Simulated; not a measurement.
# Unfolded bands of TiPd

TiPd (space group Pmma, No. 51), a = 4.570 Å, b = 2.775 Å and c = 4.876 Å. Its primitive cell is twice as large as that of a simpler lattice with two atoms a cell, if the elements that take turns on its sites are counted as one. The map shows how much of each wave vector k of the small cell the states hold. For this picture levels are drawn 120 meV wide (full width at half height); bright means much weight. Calculated with the r²SCAN functional (a plane-wave cutoff of 500 eV and 8 × 12 × 8 k-points). Zero is the Fermi level. Labels are those of the small cell's zone, taken as ideal.

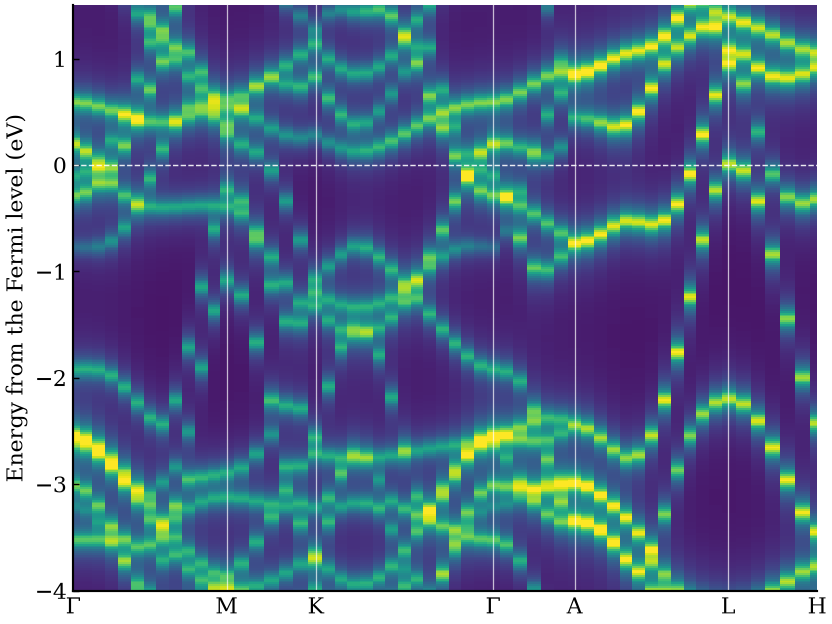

Levels that hold at least 0.8 of a state, those at one energy counted together, carry 27 % of the filled weight down to −4.0 eV, fragments under one half 20 %. Some bands run through, others break up into pieces. Deeper bands aren't counted, and may be mixed less or more.

## Exercises

1. Why are some of the bands faint?

## Answers

1. The true cell is two times as large, so two wave vectors of the small cell fold onto one, and the order mixes their states. A state's shares over them add up to one. A state that is faint here has its weight at the others. Shares near one half mark states that the order mixes from the two.

Spin–orbit coupling is left out. The run says nothing on whether this crystal structure is the stable one.

Run time: 73 s on 2 threads of Arm Neoverse V1, shared host (SCF, states at listed k-points, bands and DOS, r2SCAN, TiPd, 4 atoms, k-mesh 8×12×8, cutoff 500 eV, dense mesh 10×18×10).
